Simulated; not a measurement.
# Bilayer SnBr₂ as photoemission might map it

Two sheets of SnBr₂, cut from the crystal (space group P3̄m1), with relaxed atoms (a = 4.330 Å in the plane). On the left, the states along lines of the zone; on the right, cuts at fixed wave vector, each scaled to its own maximum. Calculated with the LDA functional (a plane-wave cutoff of 420 eV and 6 × 6 × 1 k-points). Zero is the highest filled state on the path.

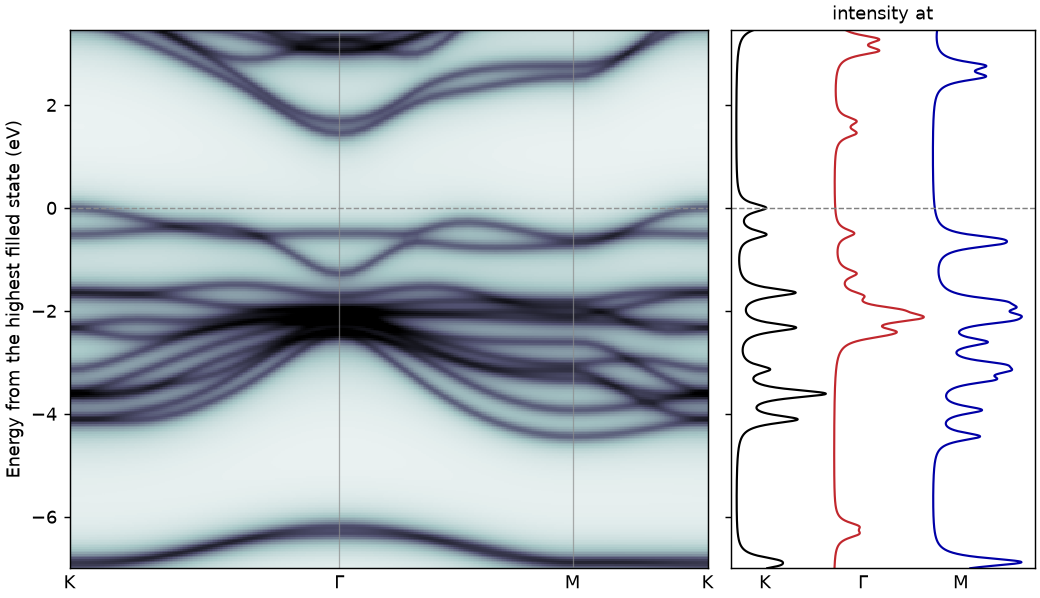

**At which energies does the curve at K peak, counting down from zero?** At 0.00, −0.52 and −1.65 eV (and deeper ones).

**Is this a metal or does it have a gap?** The highest filled state on the path lies at K, the lowest empty one at Γ: an indirect gap of 1.45 eV, with 1.95 eV for the smallest vertical step, at Γ.

For this picture levels are drawn 200 meV wide (full width at half height), and joined by number between the computed points, so a crossing can look like a narrow gap; dark means much weight. Intensities here are pure spectral weight; light polarisation and matrix elements would change them. Photoemission itself sees only the part below zero. Whether SnBr₂ takes this crystal structure at room conditions isn't tested here. Gaps from this functional are too small as a rule. The run has no spin–orbit coupling, which matters for Br and Sn.

Cost of the run (SCF, states at listed k-points, fields at the nuclei and DOS, LDA, SnBr2, 6 atoms, k-mesh 6×6×1, cutoff 420 eV): 13 s of wall time on 4 threads of Intel Xeon Platinum 8375C at 2.90GHz (Ice Lake), shared host.
